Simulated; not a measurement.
## Al: single-point calculation

System: Al (slab, 16 atoms in the cell).
Method: DFT PBE, scalar-relativistic, plane waves, PAW, PAW set soft_1, no spin polarisation.

The structure derives from an entry of the Crystallography Open Database. Figures and captions count atoms from 1; the log counts them from 0 in places.

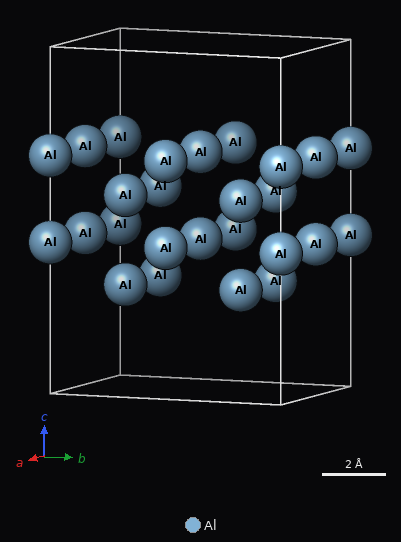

**Figure 1.** The structure (spheres-only view of the cell of the calculation, with the vacuum cut short, seen slightly off an axis). An atom can appear more than once, as a periodic image.

Results in brief

| quantity | value |
| --- | --- |
| outcome | converged |
| electrons treated | 48 |
| free energy | −8594.7982 eV |
| work function, top face | 4.07 eV |
| work function, bottom face | 4.07 eV |
| Fermi energy | −0.766 eV |
| gap on the k-point mesh | none (metallic) |
| work function (upper face) | 4.07 eV |
| largest force (length of the vector) | 0.217 eV/Å |
| hardware | 1 thread of AMD EPYC (Zen 5), 32 GiB of memory available, shared host |
| wall time | 13 s |
| peak memory | 0.92 GiB |

The input
```yaml
crystal:
  lattice:
    - [5.7135165839, 0.0, 0.0]
    - [0.0, 8.0801326418, 0.0]
    - [0.0, 0.0, 21.243278676]
  atoms:
    - { symbol: Al, position: [0.25, 0.25, 0.1882948513] }
    - { symbol: Al, position: [0.25, 0.75, 0.1882948513] }
    - { symbol: Al, position: [0.75, 0.25, 0.1882948513] }
    - { symbol: Al, position: [0.75, 0.75, 0.1882948513] }
    - { symbol: Al, position: [0.0, 0.0, 0.2555339611] }
    - { symbol: Al, position: [0.0, 0.5, 0.2555339611] }
    - { symbol: Al, position: [0.5, 0.0, 0.2555339611] }
    - { symbol: Al, position: [0.5, 0.5, 0.2555339611] }
    - { symbol: Al, position: [0.25, 0.25, 0.3248649546] }
    - { symbol: Al, position: [0.25, 0.75, 0.3248649546] }
    - { symbol: Al, position: [0.75, 0.25, 0.3248649546] }
    - { symbol: Al, position: [0.75, 0.75, 0.3248649546] }
    - { symbol: Al, position: [0.0, 0.0, 0.3880417332] }
    - { symbol: Al, position: [0.0, 0.5, 0.3880417332] }
    - { symbol: Al, position: [0.5, 0.0, 0.3880417332] }
    - { symbol: Al, position: [0.5, 0.5, 0.3880417332] }
basis:
  ecutwfc: 420
kpoints:
  mp_grid: { grid: [5, 4, 1] }
hamiltonian:
  xc: pbe
  pseudopotentials: { kind: paw, paw: { folder: soft_1 } }
scf:
  occupations: { method: gaussian, width: 0.1 }
output:
  forces: true
  eigenvalues: true
efield:
  axis: 3
  dipole_correction: true
  ramp_width: 0.04
```

Launched with:
```bash
dft run input.yaml --threads 1 --pin off --max-ram 3072MiB --backend cpu --events-out ev --progress --plain --runs-dir out
```

What the program printed
```
Engine: dft, x86_64-unknown-linux-gnu
Pseudopotentials: kind: paw
Pseudopotential: Al, paw, valence charge 3, recommended cutoff 420 eV (normal), [file]
Functional definition: PBE
  parameter kappa = 0.804
  parameter beta = 0.06672455060314922
  exchange = pbe_x(kappa = kappa, mu = beta*pi^2/3)
  correlation = pbe_c(beta = beta)
Crystal: 16 atoms, lattice volume = 980.717 Å³
Basis set: ecut = 420 eV, 19243 PW (Γ), exchange–correlation on 80×120×288 points (8 copies of the dense FFT grid, shifted against one another)
Bands: 40, of which v1, the nominal top of the filled ones, is band 24 counted from 1 (23 counted from 0)
Symmetry: 16 space group operations
Space group: Pmm2 (ITA 25), of the structure as read, at distance tolerance 9.9e-5 Å
k-points: 9 of 20
Non-local potential: Al, projectors of the file, l = 0: 2, l = 1: 2, l = 2: 1
PAW form: soft (Blöchl's): semilocal exchange-correlation on the pseudo side does not see the compensation charge
PAW one-centre angular grid: Al, 110 points (default); XC on 64 Gauss nodes
Initial density: superposition of atomic densities (neutral atoms: chi_scale 0, normalization atom)
Initial wavefunctions: pseudopotential atomic-orbital guess
Functional: x = pbe(κ = 0.804, μ = 0.2195149727645171), c = pbe(β = 0.06672455060314922)
SCF iter   1: F=—  HF=-8597.807302 eV  |F-HF|=—  |Δ(HF+E_count)|=         —  Δρ=1.58e-2  dr2=1.53e1  ethr=3.10e-3  p=0.000 e·Å  D=1.25e-8 V/Å  ΔV_dip=-0.00 eV  dr2_dipole=2.12e-2  V_vac-E_F(+/−)=6.22/6.22 eV  ⟨swp⟩=8.6  Hψ=2216  notcnv=0
efield: sawtooth ramp at fractional position 0.7682 (placed from the atoms, in the widest stretch of the axis that holds none; the zero of the levels goes with the place), width 0.0400; the density the first Hamiltonian is built on has a dipole p = 0.000 e·Å; the dipole correction subtracts the counter field D = 1.25e-8 V/Å, which shifts the + side's vacuum level by -0.00 eV against the − side's; the planar-averaged density in the ramp window peaks in size at 2.2e-8 e/Å³
preconditioner: auto → LDOS  [metal: Δε(μ)=0.066 eV  Ē_g=6.111 eV  σ=0.100 eV  W_gap=0.36  n_scr=80 (ndim 8)  ℏωp=8.2 eV  f_vac=0.547  D(μ)=5.87/eV (n_scr^D=16)  β→1.0]
SCF iter   2: F=—  HF=-8595.811102 eV  |F-HF|=—  |Δ(HF+E_count)|=    2.00e0  Δρ=1.09e-2  dr2=7.85e0  ethr=3.10e-3  p=-0.011 e·Å  D=-2.06e-3 V/Å  ΔV_dip=0.04 eV  dr2_dipole=8.13e-3  V_vac-E_F(+/−)=3.27/3.23 eV  ⟨swp⟩=4.0  Hψ=913  notcnv=0  defer=67
SCF iter   3: F=—  HF=-8594.811937 eV  |F-HF|=—  |Δ(HF+E_count)|=   9.99e-1  Δρ=1.47e-3  dr2=8.92e-2  ethr=3.10e-3  p=-0.003 e·Å  D=-5.97e-4 V/Å  ΔV_dip=0.01 eV  dr2_dipole=5.09e-4  V_vac-E_F(+/−)=4.35/4.33 eV  ⟨swp⟩=4.1  Hψ=844  notcnv=0  defer=62
SCF iter   4: F=—  HF=-8594.797836 eV  |F-HF|=—  |Δ(HF+E_count)|=   1.41e-2  Δρ=3.03e-4  dr2=1.92e-3  ethr=1.86e-4  p=-0.001 e·Å  D=-1.40e-4 V/Å  ΔV_dip=0.00 eV  dr2_dipole=8.82e-5  V_vac-E_F(+/−)=4.09/4.09 eV  ⟨swp⟩=2.0  Hψ=470  notcnv=0  defer=62
SCF iter   5: F=—  HF=-8594.798268 eV  |F-HF|=—  |Δ(HF+E_count)|=   4.32e-4  Δρ=1.01e-4  dr2=2.56e-4  ethr=3.99e-6  p=0.003 e·Å  D=6.13e-4 V/Å  ΔV_dip=-0.01 eV  dr2_dipole=6.41e-6  V_vac-E_F(+/−)=4.07/4.08 eV  ⟨swp⟩=2.3  Hψ=535  notcnv=0  defer=62
SCF iter   6: F=—  HF=-8594.798276 eV  |F-HF|=—  |Δ(HF+E_count)|=   7.15e-6  Δρ=2.44e-5  dr2=1.27e-5  ethr=5.34e-7  p=0.001 e·Å  D=1.65e-4 V/Å  ΔV_dip=-0.00 eV  dr2_dipole=1.78e-6  V_vac-E_F(+/−)=4.07/4.07 eV  ⟨swp⟩=2.1  Hψ=516  notcnv=0  defer=62
SCF iter   7: F=—  HF=-8594.798149 eV  |F-HF|=—  |Δ(HF+E_count)|=   1.26e-4  Δρ=6.27e-6  dr2=9.22e-7  ethr=2.65e-8  p=0.001 e·Å  D=2.74e-4 V/Å  ΔV_dip=-0.01 eV  dr2_dipole=2.99e-8  V_vac-E_F(+/−)=4.07/4.07 eV  ⟨swp⟩=2.1  Hψ=586  notcnv=0  defer=62
SCF iter   8: F=-8594.798150 eV  HF=-8594.798150 eV  |F-HF|=5.27e-8  |Δ(HF+E_count)|=   1.02e-6  Δρ=1.33e-6  dr2=4.70e-8  ethr=2.08e-10  p=0.001 e·Å  D=2.63e-4 V/Å  ΔV_dip=-0.01 eV  dr2_dipole=1.99e-10  V_vac-E_F(+/−)=4.07/4.07 eV  ⟨swp⟩=21.6  Hψ=2639  notcnv=0
the search or the solves at the SCF's close seem to have found levels that the self-consistency loop had missed (the run counts 1). By its estimate they hold under 1e-12 electrons; where the run keeps them, the occupations were computed again with them
SCF 1 converged in 8 iterations: F = -8594.798150 eV  dr2 = 4.70e-8
  greatest PAW one-centre occupation: 0.483 electrons in one spin orbital (limit 2), on the Al atom at site 3 (counted from 0), in its partial waves of l = 0
SCF converged after 8 iterations
Free energy (F): -8594.798150 eV
Harris-Foulkes:  -8594.798150 eV  (|F-HF|=5.27e-8)
Internal energy: -8594.760570 eV  (E = F + TS)
E sigma→0 (E₀):  -8594.779360 eV
Entropy (-TS):   -0.037580 eV (-2.349 meV/atom)
Fermi energy:    -0.766491 eV
Dipole field:    D = 0.000254 V/Å  (p = 0.001377 e·Å, saw-weighted, corrected)
Work function:   Φ+ = 4.0689 eV   Φ− = 4.0743 eV
Levels:          The Fermi level and band energies are counted from a zero that moves with the ramp; work functions are not
--- Per-component energies (eV) ---
  E_band       = -227.903900
  E_kinetic    = 332.311315
  E_local      = -8243.082398  (includes V_loc(G=0)·N_el)
  E_nonlocal   = 162.629671
  E_hartree    = 4009.938772
  E_xc         = -586.289185
  E_vxc        = -444.102497  (∫ρ·V_xc dr)
  E_paw        = -7509.788829  (= ΣΔE_a)
  E_vpaw       = -55.524159  (= ΣTr[D̂ρ^β])
  E_aug_tail   = -0.000033  (compensation charges beyond the density's cutoff)
  E_efield     = 0.000000  (sawtooth field / dipole correction)
  E_vefield    = -0.000263  (∫n·V_field dr)
  E_ewald      = 3239.520118
  E_smearing   = -0.037580  (= −TS)
  E_closure    = 0.000000  (closes the sum)
  Σ components = -8594.798150   (vs F -8594.798150, Δ=0.00e0)
--- Forces (eV/Å), atoms counted from 1 ---
  atom   1  Al     0.00000000     0.00000000     0.21699448
  atom   2  Al    -0.00000000    -0.00000000     0.21699448
  atom   3  Al     0.00000000    -0.00000000     0.21699448
  atom   4  Al     0.00000000    -0.00000000     0.21699448
  atom   5  Al     0.00000000     0.00000000    -0.20848142
  atom   6  Al     0.00000000    -0.00000000    -0.20848142
  atom   7  Al     0.00000000     0.00000000    -0.20848142
  atom   8  Al     0.00000000     0.00000000    -0.20848142
  atom   9  Al    -0.00000000    -0.00000000    -0.01189788
  atom  10  Al    -0.00000000     0.00000000    -0.01189788
  atom  11  Al     0.00000000    -0.00000000    -0.01189788
  atom  12  Al     0.00000000     0.00000000    -0.01189788
  atom  13  Al     0.00000000     0.00000000     0.00338671
  atom  14  Al     0.00000000     0.00000000     0.00338671
  atom  15  Al     0.00000000    -0.00000000     0.00338671
  atom  16  Al     0.00000000    -0.00000000     0.00338671
  max |Σ_I F_I| component: 7.56e-6 eV/Å
--- Band table (eV; the first three rows and the last of 9) ---
  k-point 0: bands = ["-11.0005", "-8.8264", "-8.7462", "-8.5669", "-6.5924", "-6.5465", "-6.4067", "-6.3536", "-5.2750", "-4.5704", "-4.5362", "-4.3456", "-4.2137", "-4.1715", "-4.1511", "-3.0946", "-3.0612", "-2.8614", "-2.4188", "-2.3884", "-2.2247", "-1.5938", "-1.5262", "-1.3263", "-0.9174", "-0.8979", "-0.5575", "0.4662", "0.5042", "0.5458", "1.0386", "1.0714", "1.2534", "1.2828", "1.3103", "1.3123", "1.5165", "2.1799", "2.2086", "2.8891"]
  k-point 1: bands = ["-10.8603", "-9.7464", "-8.4333", "-7.7071", "-7.1390", "-6.4565", "-6.4109", "-5.3776", "-5.3379", "-5.3270", "-5.1664", "-4.2880", "-4.0441", "-4.0237", "-3.7657", "-3.3753", "-3.3579", "-2.8301", "-2.7850", "-2.2518", "-2.0714", "-1.8409", "-0.8695", "-0.8286", "-0.8068", "-0.7866", "-0.0758", "-0.0310", "-0.0078", "0.2615", "0.4773", "0.4903", "0.9481", "1.2088", "1.7634", "1.9900", "2.0078", "2.2629", "2.3194", "2.3880"]
  k-point 2: bands = ["-10.4409", "-10.4409", "-8.0416", "-8.0416", "-6.0501", "-6.0501", "-6.0056", "-6.0056", "-5.9842", "-5.9842", "-4.9197", "-4.9197", "-3.6739", "-3.6739", "-3.6538", "-3.6538", "-3.3531", "-3.3531", "-1.9318", "-1.9318", "-1.7171", "-1.7171", "-1.6461", "-1.6461", "-0.5352", "-0.5352", "-0.5123", "-0.5123", "0.4177", "0.4177", "0.9080", "0.9080", "0.9298", "0.9298", "1.2535", "1.2535", "2.3855", "2.3855", "2.4054", "2.4054"]
  k-point 8: bands = ["-9.7236", "-9.7236", "-8.8323", "-8.8323", "-7.3306", "-7.3306", "-6.4491", "-6.4491", "-5.2899", "-5.2899", "-4.4337", "-4.4337", "-4.2156", "-4.2156", "-3.3527", "-3.3527", "-2.6765", "-2.6765", "-1.9099", "-1.9099", "-1.8381", "-1.8381", "-1.2922", "-1.2922", "-0.3085", "-0.3085", "0.4781", "0.4781", "0.6951", "0.6951", "1.1168", "1.1168", "1.8253", "1.8253", "1.8543", "1.8543", "2.3594", "2.3594", "2.8904", "2.8904"]
```

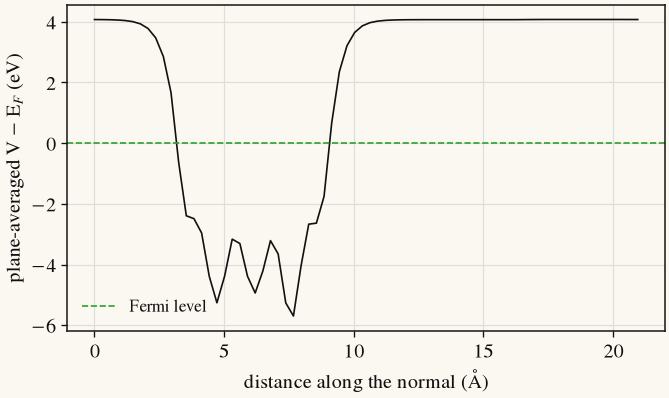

**Figure 2.** Plane average of the electrostatic potential energy of an electron across the cell, from the Fermi level. The vacuum level lies 4.07 eV above the Fermi level.

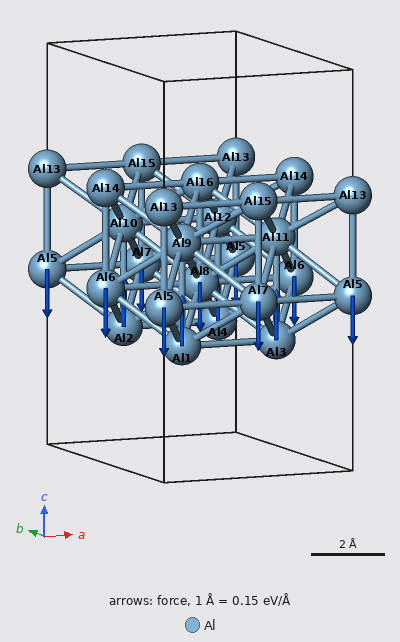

**Figure 3.** Forces on the atoms as blue arrows (ball-and-stick view of the cell of the calculation, with the vacuum cut short, seen slightly off an axis; atoms are numbered from 1 in the order of the input); the smallest are left out. The largest act on Al1, Al2, Al3, Al4 (0.22 eV/Å); Al5, Al6, Al7, Al8 (0.21 eV/Å). The geometry is not a stationary point of this energy.
